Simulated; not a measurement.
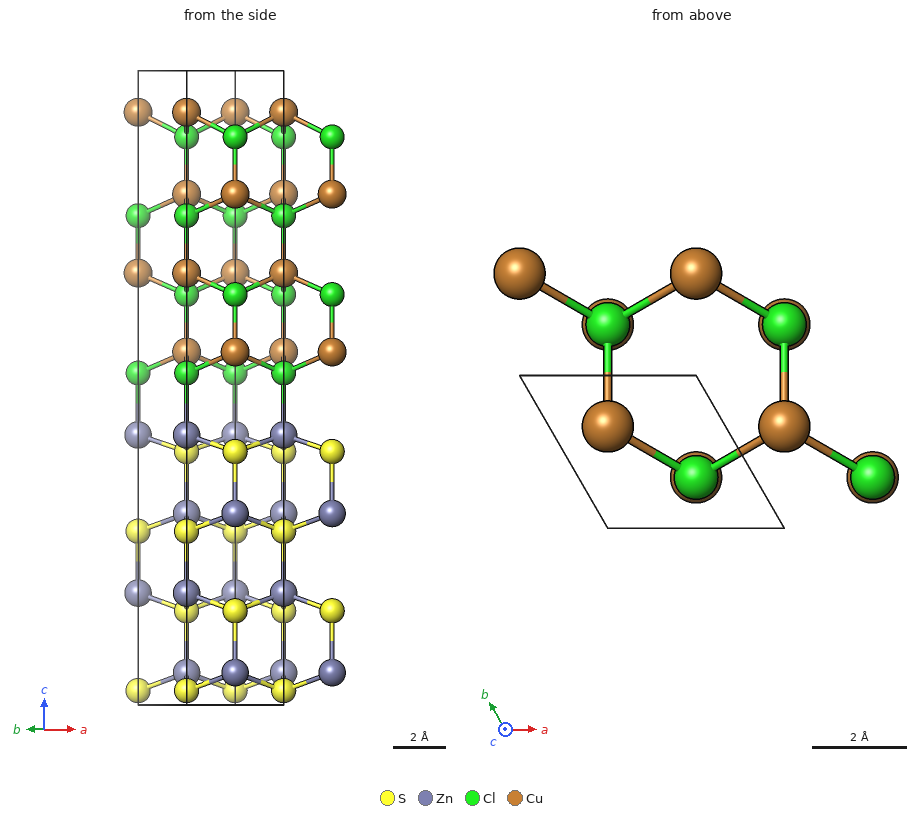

A ball-and-stick picture of a periodic stack of two materials, seen from the side and from above; the box is the simulation cell in a reduced setting, and 2×2 cells are drawn in the plane (a layer on the cell's face shows at both ends).

> Which materials form the stack, and in what orientation?

ZnS (0 0 1) (P6_3mc, 8 atoms) and CuCl (0 0 1) (P6_3mc, 8 atoms).

> Give the in-plane cell and the period of the stack.

The in-plane vectors are 3.78 and 3.78 Å long, those of ZnS, to which CuCl is strained; the stack repeats after 24.7 Å.

The atoms and the stacking vector were relaxed with DFT PBEsol, scalar-relativistic, plane waves, PAW, the in-plane cell held. The two parents, named as they started, are listed structures, not always the stable forms, and thin layers can change their stacking on relaxation.

The PBEsol cell relaxation behind this (16 atoms in its input) took 1.7 min (wall time) on 4 threads of Intel Xeon 6975P-C (Granite Rapids), with a peak memory of 1.4 GiB. The host was shared with other jobs. The program was a development build.
